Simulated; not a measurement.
# Surface bands of Cu(111), 13 layers

Aim: the slab bands of Cu(111), 13 layers, with their weight on the outer layers.

Program: an electronic-structure code. Level of theory: plane-wave DFT, LDA, built-in PAW, in the first sound run; inputs show where later runs differ. Results are calculated unless marked as measured.

Experimental background.

“Anisotropic work function of elemental crystals” (2019, arxiv:1902.07811) quotes from earlier work for Cu (clean (111) face, a compiled value): work function (clean (111) face, a compiled value) 4.9 eV.

**1. Set-up**

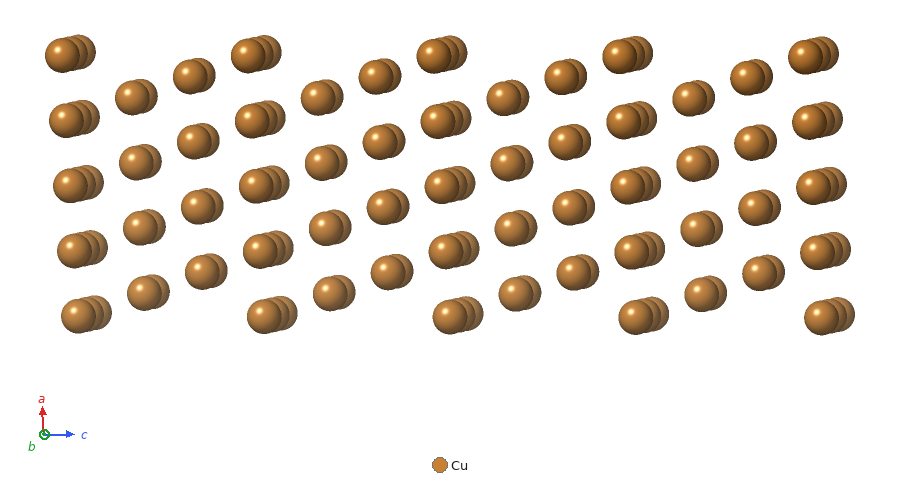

Start, viewed from the side, with the c axis across the page; copper orange. 4×2×1 cells are drawn. Some periodic images of atoms are drawn too.

The cell holds 13 atoms: 13 Cu. Cell: a = 2.553 Å, b = 2.553 Å, c = 43.011 Å, α = 90.0°, β = 90.0°, γ = 60.0°. Vacuum lies along c.

As a file:

```cif
data_structure
_symmetry_space_group_name_H-M 'P 1'
_symmetry_Int_Tables_number 1
_cell_length_a 2.5527
_cell_length_b 2.5527
_cell_length_c 43.0108
_cell_angle_alpha 90.000
_cell_angle_beta 90.000
_cell_angle_gamma 60.000
_cell_volume 242.71
loop_
_atom_site_label
_atom_site_type_symbol
_atom_site_fract_x
_atom_site_fract_y
_atom_site_fract_z
_atom_site_occupancy
Cu1 Cu 0.00000 0.00000 0.20925 1
Cu2 Cu 0.33333 0.33333 0.25771 1
Cu3 Cu 0.66667 0.66667 0.30617 1
Cu4 Cu 0.00000 0.00000 0.35462 1
Cu5 Cu 0.33333 0.33333 0.40308 1
Cu6 Cu 0.66667 0.66667 0.45154 1
Cu7 Cu 0.00000 0.00000 0.50000 1
Cu8 Cu 0.33333 0.33333 0.54846 1
Cu9 Cu 0.66667 0.66667 0.59692 1
Cu10 Cu 0.00000 0.00000 0.64538 1
Cu11 Cu 0.33333 0.33333 0.69383 1
Cu12 Cu 0.66667 0.66667 0.74229 1
Cu13 Cu 0.00000 0.00000 0.79075 1
```

**2. Relaxation**

The structure is relaxed first, because levels and dipoles at a surface follow the positions of the outer atoms.

input.yaml reads:

```yaml
crystal:
  lattice:
    - [2.5526554801, 0.0, 0.0]
    - [1.27632774, 2.2106644929, 0.0]
    - [0.0, 0.0, 43.0108136613]
  atoms:
    - { symbol: Cu, position: [0.0, 0.0, 0.2092497034] }
    - { symbol: Cu, position: [0.3333333333, 0.3333333333, 0.2577080861] }
    - { symbol: Cu, position: [0.6666666667, 0.6666666667, 0.3061664689] }
    - { symbol: Cu, position: [0.0, 0.0, 0.3546248517] }
    - { symbol: Cu, position: [0.3333333333, 0.3333333333, 0.4030832345] }
    - { symbol: Cu, position: [0.6666666667, 0.6666666667, 0.4515416172] }
    - { symbol: Cu, position: [0.0, 0.0, 0.5] }
    - { symbol: Cu, position: [0.3333333333, 0.3333333333, 0.5484583828] }
    - { symbol: Cu, position: [0.6666666667, 0.6666666667, 0.5969167655] }
    - { symbol: Cu, position: [0.0, 0.0, 0.6453751483] }
    - { symbol: Cu, position: [0.3333333333, 0.3333333333, 0.6938335311] }
    - { symbol: Cu, position: [0.6666666667, 0.6666666667, 0.7422919139] }
    - { symbol: Cu, position: [0.0, 0.0, 0.7907502966] }
kpoints:
  mp_grid: { grid: [18, 18, 1] }
hamiltonian:
  xc: lda
scf:
  occupations: { method: fermi_dirac, width: 0.1 }
  convergence: { dr2_threshold: 1.0e-08 }
efield:
  axis: 3
  dipole_correction: true
  ramp_position: 0.97
  ramp_width: 0.06
relax:
  f_tol: 0.01
  max_steps: 60
  constraints: [{ sites: [3, 4, 5, 6, 7, 8, 9] }]
output:
  write_potential: true
  write_density: true
  volumetric_format: npy
```

Run with:

```bash
dft run input.yaml --threads 4 --pin off --max-ram 12288MiB --backend cpu --events-out ev --progress --plain --runs-dir out
```

Numbers of over 12 decimals in the logs are rounded to 6 here.

What it wrote:

```text
Engine: dft, aarch64-unknown-linux-gnu
Pseudopotentials: kind: paw
Pseudopotential: Cu, paw, valence charge 19, recommended cutoff 420 eV (normal), Cu.paw
Functional definition: SPW92
  exchange = slater_x
  correlation = pw_c
Crystal: 13 atoms, lattice volume = 242.713 Å³
Basis set: ecut = 420 eV, 4841 PW (Γ)
Bands: 149, of which v1, the nominal top of the filled ones, is band 124 counted from 1 (123 counted from 0)
Symmetry: 6 space group operations
k-points: 37 of 324 (time reversal used)
Non-local potential: Cu, projectors of the file, l = 0: 3, l = 1: 2, l = 2: 3, l = 3: 1
PAW form: soft (Blöchl's): semilocal exchange-correlation on the pseudo side does not see the compensation charge
PAW frozen core: Cu, regenerated for the run's functional, and the local potential with it (the file was generated under x = pbe(κ = 0.804, μ = 0.219515), c = pbe(β = 0.066725))
PAW one-centre angular grid: Cu, 590 points (default); XC on 64 Gauss nodes
Initial density: superposition of atomic densities (neutral atoms: chi_scale 0, normalization atom), corrected by the library's trained network
Initial wavefunctions: pseudopotential atomic-orbital guess
Functional: x = slater, c = lda
SCF iter   1: F=—  HF=-85222.786884 eV  |F-HF|=—  |Δ(HF+E_count)|=         —  Δρ=1.91e-2  dr2=5.75e-1  ethr=1.77e-3  p=0.000 e·Å  D=3.24e-13 V/Å  ΔV_dip=-0.00 eV  dr2_dipole=1.29e-7  V_vac-E_F(+/−)=5.06/5.06 eV  ⟨swp⟩=6.1  Hψ=20849  notcnv=0  defer=288
efield: sawtooth ramp at fractional position 0.9700 (set: `efield.ramp_position`, or a place that a band, a saddle search or an elastic batch's reference lends), width 0.0600; the density the first Hamiltonian is built on has a dipole p = 0.000 e·Å; the dipole correction subtracts the counter field D = 3.24e-13 V/Å, which shifts the + side's vacuum level by -0.00 eV against the − side's; the planar-averaged density in the ramp window peaks in size at 7.2e-5 e/Å³
preconditioner: auto → LDOS  [metal: Δε(μ)=0.005 eV  Ē_g=9.592 eV  σ=0.100 eV  W_gap=0.01  n_scr=36 (ndim 8)  ℏωp=28.5 eV  f_vac=0.357  D(μ)=4.29/eV (n_scr^D=24)  β→1.0]
SCF iter   2: F=—  HF=-85223.767090 eV  |F-HF|=—  |Δ(HF+E_count)|=   9.80e-1  Δρ=5.50e-2  dr2=3.93e0  ethr=2.33e-4  p=0.000 e·Å  D=9.49e-7 V/Å  ΔV_dip=-0.00 eV  dr2_dipole=1.01e-7  V_vac-E_F(+/−)=5.34/5.34 eV  ⟨swp⟩=3.0  Hψ=13592  notcnv=0  defer=463  recentre
SCF iter   3: F=—  HF=-85222.691839 eV  |F-HF|=—  |Δ(HF+E_count)|=    1.08e0  Δρ=2.88e-3  dr2=1.81e-2  ethr=2.33e-4  p=0.000 e·Å  D=5.50e-7 V/Å  ΔV_dip=-0.00 eV  dr2_dipole=4.35e-8  V_vac-E_F(+/−)=5.15/5.15 eV  ⟨swp⟩=2.8  Hψ=11423  notcnv=0  defer=464
SCF iter   4: F=—  HF=-85222.688640 eV  |F-HF|=—  |Δ(HF+E_count)|=   3.20e-3  Δρ=7.20e-4  dr2=1.13e-3  ethr=7.31e-6  p=-0.000 e·Å  D=-6.82e-8 V/Å  ΔV_dip=0.00 eV  dr2_dipole=2.29e-9  V_vac-E_F(+/−)=5.16/5.16 eV  ⟨swp⟩=2.5  Hψ=8629  notcnv=0  defer=464
SCF iter   5: F=—  HF=-85222.688519 eV  |F-HF|=—  |Δ(HF+E_count)|=   1.21e-4  Δρ=2.95e-4  dr2=2.11e-4  ethr=4.56e-7  p=0.000 e·Å  D=1.92e-7 V/Å  ΔV_dip=-0.00 eV  dr2_dipole=1.83e-9  V_vac-E_F(+/−)=5.16/5.16 eV  ⟨swp⟩=2.5  Hψ=9233  notcnv=0  defer=464
SCF iter   6: F=—  HF=-85222.688510 eV  |F-HF|=—  |Δ(HF+E_count)|=   9.73e-6  Δρ=8.26e-5  dr2=2.41e-5  ethr=8.56e-8  p=0.000 e·Å  D=9.82e-8 V/Å  ΔV_dip=-0.00 eV  dr2_dipole=7.15e-10  V_vac-E_F(+/−)=5.17/5.17 eV  ⟨swp⟩=2.1  Hψ=7367  notcnv=0  defer=464
SCF iter   7: F=—  HF=-85222.688516 eV  |F-HF|=—  |Δ(HF+E_count)|=   6.44e-6  Δρ=6.73e-5  dr2=9.56e-6  ethr=9.76e-9  p=-0.000 e·Å  D=-1.26e-8 V/Å  ΔV_dip=0.00 eV  dr2_dipole=6.40e-11  V_vac-E_F(+/−)=5.17/5.17 eV  ⟨swp⟩=2.1  Hψ=7609  notcnv=0  defer=464
SCF iter   8: F=—  HF=-85222.688574 eV  |F-HF|=—  |Δ(HF+E_count)|=   5.82e-5  Δρ=1.65e-5  dr2=9.21e-7  ethr=3.87e-9  p=0.000 e·Å  D=1.49e-8 V/Å  ΔV_dip=-0.00 eV  dr2_dipole=2.95e-13  V_vac-E_F(+/−)=5.17/5.17 eV  ⟨swp⟩=2.1  Hψ=7423  notcnv=0  defer=464
SCF iter   9: F=—  HF=-85222.688574 eV  |F-HF|=—  |Δ(HF+E_count)|=   3.04e-7  Δρ=1.10e-5  dr2=2.70e-7  ethr=3.73e-10  p=-0.000 e·Å  D=-3.82e-9 V/Å  ΔV_dip=0.00 eV  dr2_dipole=2.96e-12  V_vac-E_F(+/−)=5.17/5.17 eV  ⟨swp⟩=2.5  Hψ=9622  notcnv=0  defer=464
SCF iter  10: F=—  HF=-85222.688574 eV  |F-HF|=—  |Δ(HF+E_count)|=   3.11e-8  Δρ=7.53e-6  dr2=1.60e-7  ethr=1.09e-10  p=0.000 e·Å  D=8.81e-9 V/Å  ΔV_dip=-0.00 eV  dr2_dipole=1.74e-13  V_vac-E_F(+/−)=5.17/5.17 eV  ⟨swp⟩=2.6  Hψ=9699  notcnv=0  defer=464
SCF iter  11: F=—  HF=-85222.688574 eV  |F-HF|=—  |Δ(HF+E_count)|=   2.96e-8  Δρ=2.79e-6  dr2=3.70e-8  ethr=6.47e-11  p=0.000 e·Å  D=2.03e-9 V/Å  ΔV_dip=-0.00 eV  dr2_dipole=6.22e-14  V_vac-E_F(+/−)=5.17/5.17 eV  ⟨swp⟩=2.0  Hψ=6243  notcnv=0  defer=464
SCF iter  12: F=—  HF=-85222.688574 eV  |F-HF|=—  |Δ(HF+E_count)|=   2.76e-9  Δρ=1.13e-6  dr2=1.10e-8  ethr=4.05e-12  p=-0.000 e·Å  D=-1.57e-10 V/Å  ΔV_dip=0.00 eV  dr2_dipole=9.10e-15  V_vac-E_F(+/−)=5.17/5.17 eV  ⟨swp⟩=9.2  Hψ=35467  notcnv=0
SCF iter  13: F=-85222.688574 eV  HF=-85222.688574 eV  |F-HF|=4.34e-9  |Δ(HF+E_count)|=  8.59e-10  Δρ=5.95e-7  dr2=2.27e-9  ethr=4.05e-12  p=-0.000 e·Å  D=-9.78e-11 V/Å  ΔV_dip=0.00 eV  dr2_dipole=1.59e-14  V_vac-E_F(+/−)=5.17/5.17 eV  ⟨swp⟩=7.4  Hψ=30350  notcnv=0
SCF 1 converged in 13 iterations: F = -85222.688574 eV  dr2 = 2.27e-9
  greatest PAW one-centre occupation: 1.000 electrons in one spin orbital (limit 2), on the Cu atom at site 0 (counted from 0), in its partial waves of l = 0
relax step   1: F+E_penalty+E_count = -85222.68857447 eV  Δ(F+E_penalty+E_count) = +0.000e0 eV  max|allowed force component| = 4.935e-1 eV/Å  Δτ_max = 0.0000 Å  (13 SCF iters, accepted)
Initial density: handed on by an earlier stage of this run
Initial wavefunctions: those handed on with the density
iter 1 solved again at ethr=2.69e-4 eV; its pass at ethr=3.10e-3 eV (dr2=6.64e-1 eV) is discarded
SCF iter   1: F=—  HF=-85222.918019 eV  |F-HF|=—  |Δ(HF+E_count)|=         —  Δρ=1.67e-2  dr2=5.58e-1  ethr=2.69e-4  p=-0.000 e·Å  D=-9.75e-11 V/Å  ΔV_dip=0.00 eV  dr2_dipole=2.44e-10  V_vac-E_F(+/−)=5.15/5.15 eV  ⟨swp⟩=1.8  Hψ=21536  notcnv=0  defer=401
efield: sawtooth ramp at fractional position 0.9700 (set: `efield.ramp_position`, or a place that a band, a saddle search or an elastic batch's reference lends), width 0.0600; the density the first Hamiltonian is built on has a dipole p = -0.000 e·Å; the dipole correction subtracts the counter field D = -9.75e-11 V/Å, which shifts the + side's vacuum level by +0.00 eV against the − side's; the planar-averaged density in the ramp window peaks in size at 8.4e-6 e/Å³
[...]
SCF iter   1: F=—  HF=-85222.848591 eV  |F-HF|=—  |Δ(HF+E_count)|=         —  Δρ=4.47e-4  dr2=2.87e-4  ethr=9.47e-7  p=0.000 e·Å  D=5.25e-9 V/Å  ΔV_dip=-0.00 eV  dr2_dipole=3.43e-13  V_vac-E_F(+/−)=5.10/5.10 eV  ⟨swp⟩=3.9  Hψ=10420  notcnv=0  defer=470
efield: sawtooth ramp at fractional position 0.9700 (set: `efield.ramp_position`, or a place that a band, a saddle search or an elastic batch's reference lends), width 0.0600; the density the first Hamiltonian is built on has a dipole p = 0.000 e·Å; the dipole correction subtracts the counter field D = 5.25e-9 V/Å, which shifts the + side's vacuum level by -0.00 eV against the − side's; the planar-averaged density in the ramp window peaks in size at 2.1e-5 e/Å³
preconditioner: auto → LDOS  [metal: Δε(μ)=0.018 eV  Ē_g=9.856 eV  σ=0.100 eV  W_gap=0.04  n_scr=36 (ndim 8)  ℏωp=28.5 eV  f_vac=0.372  D(μ)=4.00/eV (n_scr^D=22)  β→1.0]
SCF iter   2: F=—  HF=-85222.848521 eV  |F-HF|=—  |Δ(HF+E_count)|=   7.07e-5  Δρ=3.85e-4  dr2=2.64e-4  ethr=1.16e-7  p=-0.000 e·Å  D=-3.89e-8 V/Å  ΔV_dip=0.00 eV  dr2_dipole=5.33e-12  V_vac-E_F(+/−)=5.11/5.11 eV  ⟨swp⟩=2.7  Hψ=10894  notcnv=0  defer=470
SCF iter   3: F=—  HF=-85222.848523 eV  |F-HF|=—  |Δ(HF+E_count)|=   2.13e-6  Δρ=4.26e-4  dr2=3.09e-4  ethr=1.07e-7  p=-0.000 e·Å  D=-1.91e-8 V/Å  ΔV_dip=0.00 eV  dr2_dipole=2.00e-13  V_vac-E_F(+/−)=5.10/5.10 eV  ⟨swp⟩=2.7  Hψ=9463  notcnv=0  defer=470
SCF iter   4: F=—  HF=-85222.848466 eV  |F-HF|=—  |Δ(HF+E_count)|=   5.71e-5  Δρ=1.64e-4  dr2=4.45e-5  ethr=1.07e-7  p=-0.000 e·Å  D=-1.50e-8 V/Å  ΔV_dip=0.00 eV  dr2_dipole=2.50e-12  V_vac-E_F(+/−)=5.10/5.10 eV  ⟨swp⟩=2.0  Hψ=6917  notcnv=0  defer=470
SCF iter   5: F=—  HF=-85222.848469 eV  |F-HF|=—  |Δ(HF+E_count)|=   3.63e-6  Δρ=5.04e-5  dr2=4.26e-6  ethr=1.80e-8  p=-0.000 e·Å  D=-1.27e-8 V/Å  ΔV_dip=0.00 eV  dr2_dipole=1.63e-12  V_vac-E_F(+/−)=5.10/5.10 eV  ⟨swp⟩=2.0  Hψ=7674  notcnv=0  defer=470
SCF iter   6: F=—  HF=-85222.848526 eV  |F-HF|=—  |Δ(HF+E_count)|=   5.69e-5  Δρ=6.51e-6  dr2=9.81e-8  ethr=1.73e-9  p=-0.000 e·Å  D=-1.28e-8 V/Å  ΔV_dip=0.00 eV  dr2_dipole=7.67e-14  V_vac-E_F(+/−)=5.10/5.10 eV  ⟨swp⟩=2.1  Hψ=9079  notcnv=0  defer=470
SCF iter   7: F=—  HF=-85222.848526 eV  |F-HF|=—  |Δ(HF+E_count)|=   1.35e-7  Δρ=2.77e-6  dr2=2.25e-8  ethr=3.97e-11  p=-0.000 e·Å  D=-4.24e-9 V/Å  ΔV_dip=0.00 eV  dr2_dipole=9.29e-14  V_vac-E_F(+/−)=5.10/5.10 eV  ⟨swp⟩=2.9  Hψ=9785  notcnv=0  defer=470
SCF iter   8: F=—  HF=-85222.848526 eV  |F-HF|=—  |Δ(HF+E_count)|=   2.86e-8  Δρ=1.91e-6  dr2=1.35e-8  ethr=4.05e-12  p=-0.000 e·Å  D=-8.91e-9 V/Å  ΔV_dip=0.00 eV  dr2_dipole=2.00e-14  V_vac-E_F(+/−)=5.10/5.10 eV  ⟨swp⟩=9.1  Hψ=35715  notcnv=0
SCF iter   9: F=-85222.848526 eV  HF=-85222.848526 eV  |F-HF|=2.02e-9  |Δ(HF+E_count)|=   3.58e-9  Δρ=1.02e-6  dr2=2.68e-9  ethr=4.05e-12  p=0.000 e·Å  D=4.24e-9 V/Å  ΔV_dip=-0.00 eV  dr2_dipole=4.70e-13  V_vac-E_F(+/−)=5.10/5.10 eV  ⟨swp⟩=8.4  Hψ=34339  notcnv=0
SCF 5 converged in 9 iterations: F = -85222.848526 eV  dr2 = 2.68e-9
  greatest PAW one-centre occupation: 1.000 electrons in one spin orbital (limit 2), on the Cu atom at site 12 (counted from 0), in its partial waves of l = 0
relax step   5: F+E_penalty+E_count = -85222.84852628 eV  Δ(F+E_penalty+E_count) = -5.812e-5 eV  max|allowed force component| = 4.748e-5 eV/Å  Δτ_max = 0.0049 Å  (9 SCF iters, accepted)
NSCF: frozen V_eff on 37 k-points
the band table was solved once a step of the walk had ended and its energy, with any forces and stress, was formed, with the checks that follow a solve (24511 applications of the Hamiltonian). They found nothing against the state; the energy, forces and stress were not computed again (output.eigenvalues in the input reference)
WARN: The output density's exchange-correlation potential varies sharply where the density is thin. Do not read a vacuum level from v_tot or v_xc, or from such a field of the output density. On a cell that repeats whose density bears no net charge and no dipole along the vacuum's axis use v_es (v_loc + v_h of the components); under efield.dipole_correction with no amplitude use v_es + v_field, which holds any externa [...]
SCF converged after 9 iterations
Free energy (F): -85222.848526 eV
Harris-Foulkes:  -85222.848526 eV  (|F-HF|=2.02e-9)
Internal energy: -85222.717811 eV  (E = F + TS)
E sigma→0 (E₀):  -85222.783169 eV
Entropy (-TS):   -0.130715 eV (-10.055 meV/atom)
Fermi energy:    8.480181 eV
Dipole field:    D = 0.000001 V/Å  (p = 0.000001 e·Å, saw-weighted, corrected)
Work function:   Φ+ = 5.1028 eV   Φ− = 5.1028 eV
Levels:          The Fermi level and band energies are counted from a zero that moves with the ramp; work functions are not
--- Per-component energies (eV) ---
  E_band       = -6677.398687
  E_kinetic    = 3909.534273
  E_local      = -1078025.553669  (includes V_loc(G=0)·N_el)
  E_nonlocal   = 5123.994281
  E_hartree    = 534846.865426
  E_xc         = -1159.186478
  E_vxc        = -1503.404651  (∫ρ·V_xc dr)
  E_paw        = -20711.768912  (= ΣΔE_a)
  E_vpaw       = -5875.735264  (= ΣTr[D̂ρ^β])
  E_aug_tail   = 0.002671  (compensation charges beyond the density's cutoff)
  E_efield     = 0.000000  (sawtooth field / dipole correction)
  E_vefield    = 0.000000  (∫n·V_field dr)
  E_ewald      = 470787.549016
  E_core_change = 5.845581  (= ΣΔE_core)
  E_smearing   = -0.130715  (= −TS)
  E_closure    = -0.000000  (closes the sum)
  Σ components = -85222.848526   (vs F -85222.848526, Δ=0.00e0)
--- Forces (eV/Å), atoms counted from 1 ---
  atom   1  Cu     0.00000000    -0.00000000    -0.00004748
  atom   2  Cu     0.00000000     0.00000000     0.00003187
  atom   3  Cu     0.00000000     0.00000000     0.00002776
  atom   4  Cu     0.00000000    -0.00000000     0.40321119
  atom   5  Cu     0.00000000    -0.00000000     0.02383391
  atom   6  Cu     0.00000000    -0.00000000     0.00232222
  atom   7  Cu    -0.00000000     0.00000000    -0.00000003
  atom   8  Cu    -0.00000000     0.00000000    -0.00232221
  atom   9  Cu    -0.00000000     0.00000000    -0.02383388
  atom  10  Cu    -0.00000000     0.00000000    -0.40321115
  atom  11  Cu    -0.00000000    -0.00000000    -0.00002777
  atom  12  Cu    -0.00000000    -0.00000000    -0.00003189
  atom  13  Cu    -0.00000000     0.00000000     0.00004714
  max |Σ_I F_I| component: 3.31e-7 eV/Å
--- Band table (eV; the first three rows and the last of 37) ---
  k-point 0: bands = [... 120 lower, 6.7039, 6.7039, 6.8014, 6.8014, 6.8665, 6.8665, 6.8756, 6.8756, ... 21 higher]
  k-point 1: bands = [... 120 lower, 6.6689, 6.7066, 6.7196, 6.8042, 6.8482, 6.8692, 6.8785, 7.1110, ... 21 higher]
  k-point 2: bands = [... 120 lower, 6.6700, 6.7137, 6.8115, 6.8767, 6.8866, 6.9070, 7.2183, 7.6455, ... 21 higher]
  k-point 36: bands = [... 120 lower, 11.6600, 11.7261, 11.7261, 11.8237, 11.9062, 11.9062, 11.9717, 12.0933, ... 21 higher]
--- Relaxed structure (5 steps of the walk, 5 accepted, 0 SCFs on fresh bases) ---
  F+E_penalty+E_count = -85222.84852628 eV   max|allowed force component| = 4.748e-5 eV/Å
  atoms:
    - { symbol: Cu, position: [9.25137342706857e-18, -4.625686713534277e-18, 0.216668] }
    - { symbol: Cu, position: [0.333333, 0.333333, 0.262323] }
    - { symbol: Cu, position: [0.666667, 0.666667, 0.308458] }
    - { symbol: Cu, position: [0.0, 0.0, 0.354625] }
    - { symbol: Cu, position: [0.333333, 0.333333, 0.4030832345] }
    - { symbol: Cu, position: [0.666667, 0.666667, 0.4515416172] }
    - { symbol: Cu, position: [0.0, 0.0, 0.5] }
    - { symbol: Cu, position: [0.333333, 0.333333, 0.5484583828] }
    - { symbol: Cu, position: [0.666667, 0.666667, 0.5969167655] }
    - { symbol: Cu, position: [0.0, 0.0, 0.6453751483] }
    - { symbol: Cu, position: [0.333333, 0.333333, 0.691542] }
    - { symbol: Cu, position: [0.666667, 0.666667, 0.737677] }
    - { symbol: Cu, position: [-9.25137316328593e-18, 4.625686581642956e-18, 0.783332] }
```

Wall time 8.9 min (4 threads of Arm Neoverse N1, shared host); peak memory 1.6 GiB; 35 min of CPU time.

[end of part 1 of 4]

[Logs are printed without paths, hosts, clocks, repeated set-up lines and the standing remarks that a program may print on its own settings, such as how far it seeks lower states.]

[Hosts, paths, dates, database ids (printed as entryN), source tags and the programs' standing remarks are cut or masked in the printed files.]

[Maps of the electrostatic potential energy from the program leave out the sawtooth potential of an applied field or a dipole correction, so their vacuum need not be flat; planar profiles and work functions include it.]
